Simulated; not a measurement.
# TiRe: a two-dimensional strain map, part 2 of 3

The task, for TiRe: strain the cell in the xy plane and along z independently.

DFT PBEsol, scalar-relativistic, plane waves, PAW. The steps go on from the part before.

## (12) Point p = -0.080, q = -0.040

The input, input.yaml:

```yaml
crystal:
  lattice:
    - [2.86856, 0.0, 0.0]
    - [0.0, 2.86856, 0.0]
    - [0.0, 0.0, 2.99328]
  atoms:
    - { symbol: Ti, position: [0.5, 0.5, 0.5] }
    - { symbol: Re, position: [0.0, 0.0, 0.0] }
basis:
  ecutwfc: 420
kpoints:
  mp_grid: { grid: [16, 16, 16] }
hamiltonian:
  xc: pbesol
scf:
  occupations: { method: gaussian, width: 0.15 }
output:
  forces: true
  stress: true
  eigenvalues: true
```

Command:

```
$ dft run input.yaml --threads 1 --pin off --max-ram 2560MiB --backend cpu --events-out ev --progress --plain --runs-dir out
```

Output, cut to the lines that bear on the results:

```text
[...]
SCF converged after 6 iterations
Free energy (F): -13211.140994 eV
[...]
E sigma→0 (E₀):  -13211.134768 eV
Entropy (-TS):   -0.012452 eV (-6.226 meV/atom)
Fermi energy:    23.880916 eV
[...]
--- Forces (eV/Å), atoms counted from 1 ---
  atom   1  Ti     0.00000000     0.00000000     0.00000000
  atom   2  Re    -0.00000000     0.00000000     0.00000000
[...]
--- Stress (GPa, compression-positive) ---
       65.940469       0.000000       0.000000
        0.000000      65.940469       0.000000
        0.000000       0.000000      51.822772
  P = ⅓ Tr σ = 61.2346 GPa (612.346 kbar)
--- Band table (eV; the first three rows and the last of 405) ---
  k-point 0: bands = ["-55.2036", "-31.5331", "-17.1557", "-17.0593", "-17.0593", "-7.8166", "-7.7401", "-7.7401", "15.4318", "18.0220", "18.1384", "23.4098", "23.4098", "23.9735", "26.8974", "27.5868", "29.7935", "29.9633"]
[...]
```

Run time: 9.3 s. Hardware: 1 thread of Arm Neoverse V1, shared host; peak memory 0.43 GiB.

## (13) Point p = -0.080, q = 0.040

input.yaml, as its differences from that of step 12:

```diff
@@ -4,3 +4,3 @@
     - [0.0, 2.86856, 0.0]
-    - [0.0, 0.0, 2.99328]
+    - [0.0, 0.0, 3.24272]
   atoms:
```

Command:

```
$ dft run input.yaml --threads 1 --pin off --max-ram 2560MiB --backend cpu --events-out ev --progress --plain --runs-dir out
```

Output, cut to the lines that bear on the results:

```text
[...]
SCF converged after 6 iterations
Free energy (F): -13211.519276 eV
[...]
E sigma→0 (E₀):  -13211.511872 eV
Entropy (-TS):   -0.014809 eV (-7.405 meV/atom)
Fermi energy:    21.843666 eV
[...]
--- Forces (eV/Å), atoms counted from 1 ---
  atom   1  Ti     0.00000000     0.00000000     0.00000000
  atom   2  Re    -0.00000000     0.00000000     0.00000000
[...]
--- Stress (GPa, compression-positive) ---
       40.156291       0.000000       0.000000
        0.000000      40.156291       0.000000
        0.000000       0.000000      10.708484
  P = ⅓ Tr σ = 30.3404 GPa (303.404 kbar)
--- Band table (eV; the first three rows and the last of 405) ---
  k-point 0: bands = ["-57.2839", "-33.7858", "-19.2662", "-19.0584", "-19.0584", "-10.1327", "-9.9732", "-9.9732", "13.5979", "16.5335", "16.8275", "21.2991", "21.2991", "22.6680", "24.0146", "25.6093", "27.0471", "27.4562"]
[...]
```

It took 9.5 s on 1 thread of Arm Neoverse V1, shared host; peak memory 0.44 GiB.

## (14) Point p = -0.040, q = -0.080

input.yaml, as its differences from that of step 13:

```diff
@@ -2,5 +2,5 @@
   lattice:
-    - [2.86856, 0.0, 0.0]
-    - [0.0, 2.86856, 0.0]
-    - [0.0, 0.0, 3.24272]
+    - [2.99328, 0.0, 0.0]
+    - [0.0, 2.99328, 0.0]
+    - [0.0, 0.0, 2.86856]
   atoms:
```

Command:

```
$ dft run input.yaml --threads 1 --pin off --max-ram 2560MiB --backend cpu --events-out ev --progress --plain --runs-dir out
```

Output, cut to the lines that bear on the results:

```text
[...]
SCF converged after 6 iterations
Free energy (F): -13211.482984 eV
[...]
E sigma→0 (E₀):  -13211.476172 eV
Entropy (-TS):   -0.013624 eV (-6.812 meV/atom)
Fermi energy:    22.733926 eV
[...]
--- Forces (eV/Å), atoms counted from 1 ---
  atom   1  Ti     0.00000000     0.00000000     0.00000000
  atom   2  Re    -0.00000000    -0.00000000     0.00000000
[...]
--- Stress (GPa, compression-positive) ---
       37.966378       0.000000       0.000000
        0.000000      37.966378       0.000000
        0.000000       0.000000      52.006171
  P = ⅓ Tr σ = 42.6463 GPa (426.463 kbar)
--- Band table (eV; the first three rows and the last of 405) ---
  k-point 0: bands = ["-56.3383", "-32.7356", "-18.2426", "-18.2426", "-18.1467", "-9.0105", "-9.0105", "-8.9316", "14.4409", "17.2588", "17.3701", "22.1503", "22.7212", "22.7212", "25.6715", "26.3564", "28.4475", "28.4475"]
[...]
```

Wall time 13 s (1 thread of Arm Neoverse V1, shared host); peak memory 0.44 GiB.

## (15) At p = -0.040, q = 0.000

input.yaml, as its differences from that of step 14:

```diff
@@ -4,3 +4,3 @@
     - [0.0, 2.99328, 0.0]
-    - [0.0, 0.0, 2.86856]
+    - [0.0, 0.0, 3.118]
   atoms:
```

Command:

```
$ dft run input.yaml --threads 1 --pin off --max-ram 2560MiB --backend cpu --events-out ev --progress --plain --runs-dir out
```

Output, cut to the lines that bear on the results:

```text
[...]
SCF converged after 6 iterations
Free energy (F): -13211.864784 eV
[...]
E sigma→0 (E₀):  -13211.857371 eV
Entropy (-TS):   -0.014825 eV (-7.413 meV/atom)
Fermi energy:    20.618952 eV
[...]
--- Forces (eV/Å), atoms counted from 1 ---
  atom   1  Ti     0.00000000     0.00000000     0.00000000
  atom   2  Re    -0.00000000    -0.00000000     0.00000000
[...]
--- Stress (GPa, compression-positive) ---
       16.388909       0.000000       0.000000
        0.000000      16.388909       0.000000
        0.000000       0.000000       7.266928
  P = ⅓ Tr σ = 13.3482 GPa (133.482 kbar)
--- Band table (eV; the first three rows and the last of 405) ---
  k-point 0: bands = ["-58.4542", "-34.9939", "-20.3379", "-20.2792", "-20.2792", "-11.2963", "-11.2449", "-11.2449", "12.6523", "15.8347", "15.9280", "20.3897", "20.3897", "20.8477", "23.4470", "23.9945", "25.7962", "25.9339"]
[...]
```

It took 11 s on 1 thread of Arm Neoverse V1, shared host; peak memory 0.45 GiB.

## (16) p = -0.040, q = 0.080

input.yaml, as its differences from that of step 15:

```diff
@@ -4,3 +4,3 @@
     - [0.0, 2.99328, 0.0]
-    - [0.0, 0.0, 3.118]
+    - [0.0, 0.0, 3.36744]
   atoms:
@@ -20 +20,5 @@
   eigenvalues: true
+  write_density: true
+  write_potential: true
+  elf: true
+  volumetric_format: npy
```

Command:

```
$ dft run input.yaml --threads 1 --pin off --max-ram 2560MiB --backend cpu --events-out ev --progress --plain --runs-dir out
```

Output, cut to the lines that bear on the results:

```text
[...]
SCF converged after 6 iterations
Free energy (F): -13211.770657 eV
[...]
E sigma→0 (E₀):  -13211.761704 eV
Entropy (-TS):   -0.017906 eV (-8.953 meV/atom)
Fermi energy:    18.900720 eV
[...]
--- Forces (eV/Å), atoms counted from 1 ---
  atom   1  Ti     0.00000000     0.00000000     0.00000000
  atom   2  Re     0.00000000     0.00000000     0.00000000
[...]
--- Stress (GPa, compression-positive) ---
        1.768105       0.000000       0.000000
        0.000000       1.768105       0.000000
        0.000000       0.000000     -18.531136
  P = ⅓ Tr σ = -4.9983 GPa (-49.983 kbar)
--- Band table (eV; the first three rows and the last of 405) ---
  k-point 0: bands = ["-60.2799", "-36.9775", "-22.1795", "-22.0452", "-22.0452", "-13.3133", "-13.2044", "-13.2044", "11.1563", "14.5124", "14.7629", "18.5525", "18.5525", "19.6719", "20.9718", "22.2428", "23.4306", "23.7613"]
[...]
```

Wall time 15 s (1 thread of Arm Neoverse V1, shared host); peak memory 0.45 GiB.

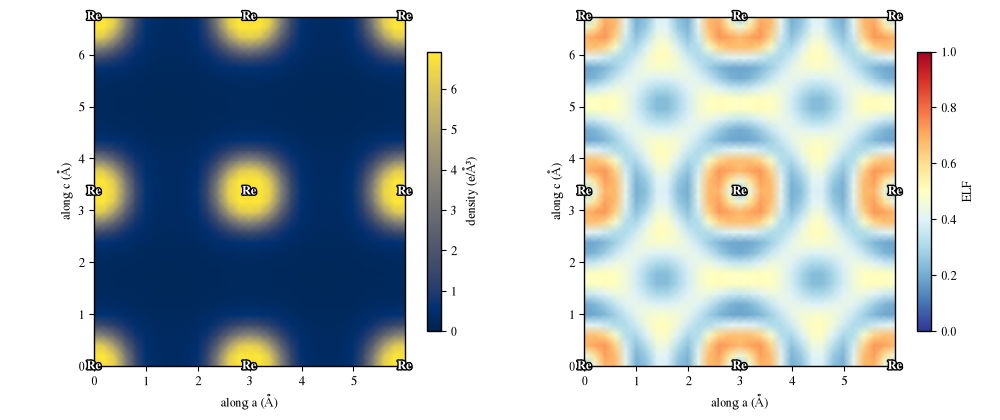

Density (left) and ELF (right) in a lattice plane of the grid's cell (edges 2.99 and 3.37 Å, at 0.000 of the third edge), which holds Re. Only atoms in the plane are labelled. Both are smooth fields of the valence electrons: close to the nuclei they are not physical.

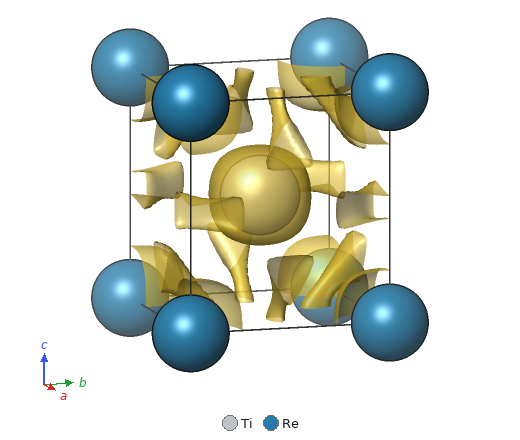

Surface of ELF = 0.45, drawn in one cell.

Maxima of ELF outside the ion cores: 0.51 between the atoms, 1.6 Å from Re.

## (17) p = 0.000, q = -0.040

input.yaml, as its differences from that of step 16:

```diff
@@ -2,5 +2,5 @@
   lattice:
-    - [2.99328, 0.0, 0.0]
-    - [0.0, 2.99328, 0.0]
-    - [0.0, 0.0, 3.36744]
+    - [3.118, 0.0, 0.0]
+    - [0.0, 3.118, 0.0]
+    - [0.0, 0.0, 2.99328]
   atoms:
@@ -20,5 +20 @@
   eigenvalues: true
-  write_density: true
-  write_potential: true
-  elf: true
-  volumetric_format: npy
```

Command:

```
$ dft run input.yaml --threads 1 --pin off --max-ram 2560MiB --backend cpu --events-out ev --progress --plain --runs-dir out
```

Output, cut to the lines that bear on the results:

```text
[...]
SCF converged after 6 iterations
Free energy (F): -13211.918324 eV
[...]
E sigma→0 (E₀):  -13211.910140 eV
Entropy (-TS):   -0.016368 eV (-8.184 meV/atom)
Fermi energy:    19.659316 eV
[...]
--- Forces (eV/Å), atoms counted from 1 ---
  atom   1  Ti     0.00000000     0.00000000     0.00000000
  atom   2  Re    -0.00000000    -0.00000000     0.00000000
[...]
--- Stress (GPa, compression-positive) ---
       -0.684471       0.000000       0.000000
        0.000000      -0.684471       0.000000
        0.000000       0.000000       7.910972
  P = ⅓ Tr σ = 2.1807 GPa (21.807 kbar)
--- Band table (eV; the first three rows and the last of 405) ---
  k-point 0: bands = ["-59.4477", "-36.0546", "-21.2984", "-21.2984", "-21.2398", "-12.3447", "-12.3447", "-12.2920", "11.8450", "15.1658", "15.2496", "19.3049", "19.7680", "19.7680", "22.3780", "22.9224", "24.6325", "24.6325"]
[...]
```

It took 11 s on 1 thread of Arm Neoverse V1, shared host; peak memory 0.45 GiB.

## (18) Point p = 0.000, q = 0.040

input.yaml, as its differences from that of step 17:

```diff
@@ -4,3 +4,3 @@
     - [0.0, 3.118, 0.0]
-    - [0.0, 0.0, 2.99328]
+    - [0.0, 0.0, 3.24272]
   atoms:
```

Command:

```
$ dft run input.yaml --threads 1 --pin off --max-ram 2560MiB --backend cpu --events-out ev --progress --plain --runs-dir out
```

Output, cut to the lines that bear on the results:

```text
[...]
SCF converged after 6 iterations
Free energy (F): -13211.813357 eV
[...]
E sigma→0 (E₀):  -13211.803932 eV
Entropy (-TS):   -0.018849 eV (-9.424 meV/atom)
Fermi energy:    17.858983 eV
[...]
--- Forces (eV/Å), atoms counted from 1 ---
  atom   1  Ti     0.00000000    -0.00000000    -0.00000000
  atom   2  Re    -0.00000000     0.00000000     0.00000000
[...]
--- Stress (GPa, compression-positive) ---
      -13.128503      -0.000000       0.000000
       -0.000000     -13.128503      -0.000000
        0.000000      -0.000000     -19.090921
  P = ⅓ Tr σ = -15.1160 GPa (-151.160 kbar)
--- Band table (eV; the first three rows and the last of 405) ---
  k-point 0: bands = ["-61.2889", "-38.0424", "-23.1214", "-23.0857", "-23.0857", "-14.3406", "-14.3071", "-14.3071", "10.3799", "13.9093", "13.9840", "17.7599", "17.7599", "18.1336", "20.4340", "20.8702", "22.3494", "22.4612"]
[...]
```

Wall time 14 s (1 thread of Arm Neoverse V1, shared host); peak memory 0.47 GiB.

## (19) p = 0.040, q = -0.080

input.yaml, as its differences from that of step 18:

```diff
@@ -2,5 +2,5 @@
   lattice:
-    - [3.118, 0.0, 0.0]
-    - [0.0, 3.118, 0.0]
-    - [0.0, 0.0, 3.24272]
+    - [3.24272, 0.0, 0.0]
+    - [0.0, 3.24272, 0.0]
+    - [0.0, 0.0, 2.86856]
   atoms:
```

Command:

```
$ dft run input.yaml --threads 1 --pin off --max-ram 2560MiB --backend cpu --events-out ev --progress --plain --runs-dir out
```

Output, cut to the lines that bear on the results:

```text
[...]
SCF converged after 6 iterations
Free energy (F): -13211.744303 eV
[...]
E sigma→0 (E₀):  -13211.735258 eV
Entropy (-TS):   -0.018090 eV (-9.045 meV/atom)
Fermi energy:    18.982427 eV
[...]
--- Forces (eV/Å), atoms counted from 1 ---
  atom   1  Ti     0.00000000     0.00000000     0.00000000
  atom   2  Re     0.00000000     0.00000000     0.00000000
[...]
--- Stress (GPa, compression-positive) ---
      -12.068730       0.000000       0.000000
        0.000000     -12.068730       0.000000
        0.000000       0.000000      11.381660
  P = ⅓ Tr σ = -4.2519 GPa (-42.519 kbar)
--- Band table (eV; the first three rows and the last of 405) ---
  k-point 0: bands = ["-60.3066", "-36.9851", "-22.1734", "-22.1734", "-21.9839", "-13.2963", "-13.2963", "-13.1372", "11.1623", "14.5167", "14.7243", "17.9889", "19.3947", "19.3947", "20.8158", "22.3992", "23.5468", "23.5468"]
[...]
```

Run time: 10 s. Hardware: 1 thread of Arm Neoverse V1, shared host; peak memory 0.46 GiB.

## (20) At p = 0.040, q = 0.000

input.yaml, as its differences from that of step 19:

```diff
@@ -4,3 +4,3 @@
     - [0.0, 3.24272, 0.0]
-    - [0.0, 0.0, 2.86856]
+    - [0.0, 0.0, 3.118]
   atoms:
@@ -20 +20,5 @@
   eigenvalues: true
+  write_density: true
+  write_potential: true
+  elf: true
+  volumetric_format: npy
```

Command:

```
$ dft run input.yaml --threads 1 --pin off --max-ram 2560MiB --backend cpu --events-out ev --progress --plain --runs-dir out
```

Output, cut to the lines that bear on the results:

```text
Warning: RAYON_NUM_THREADS=1 ignored (pool sized by the plan → 1); use --threads N
[...]
[... 4 set-up lines as earlier in the session ...]
[...]
Crystal: 2 atoms, lattice volume = 32.786 Å³
[...]
  atom   2  Re     0.00000000     0.00000000     0.00000000
[...]
--- Stress (GPa, compression-positive) ---
      -23.282046       0.000000       0.000000
        0.000000     -23.282046       0.000000
        0.000000       0.000000     -17.983669
  P = ⅓ Tr σ = -21.5159 GPa (-215.159 kbar)
--- Band table (eV; the first three rows and the last of 405) ---
  k-point 0: bands = ["-62.1556", "-38.9755", "-23.9653", "-23.9653", "-23.9306", "-15.2620", "-15.2620", "-15.2282", "9.7144", "13.3204", "13.3839", "16.8233", "17.2001", "17.2001", "19.5001", "19.9346", "21.3408", "21.3408"]
[...]
```

Run time: 15 s. Hardware: 1 thread of Arm Neoverse V1, shared host; peak memory 0.46 GiB.

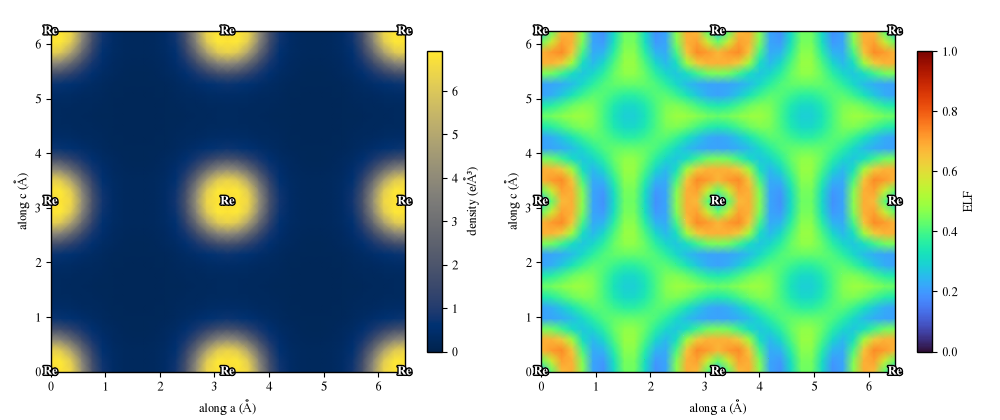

Density (left) and ELF (right) in a lattice plane of the grid's cell (edges 3.24 and 3.12 Å, at 0.000 of the third edge), which holds Re. Only atoms in the plane are labelled. Both are smooth fields of the valence electrons: close to the nuclei they are not physical.

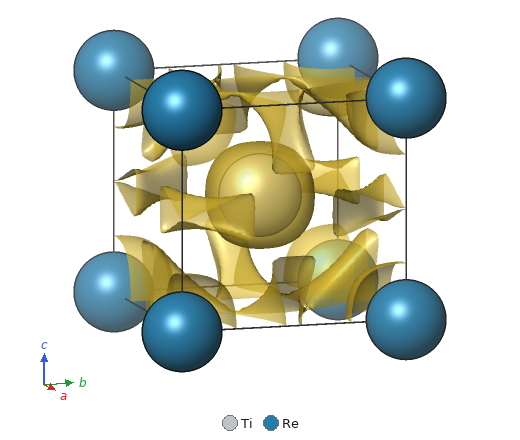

Surface of ELF = 0.43, drawn in one cell.

The highest ELF values outside the cores: 0.49 between the atoms, 1.6 Å from Re.

[end of part 2 of 3]
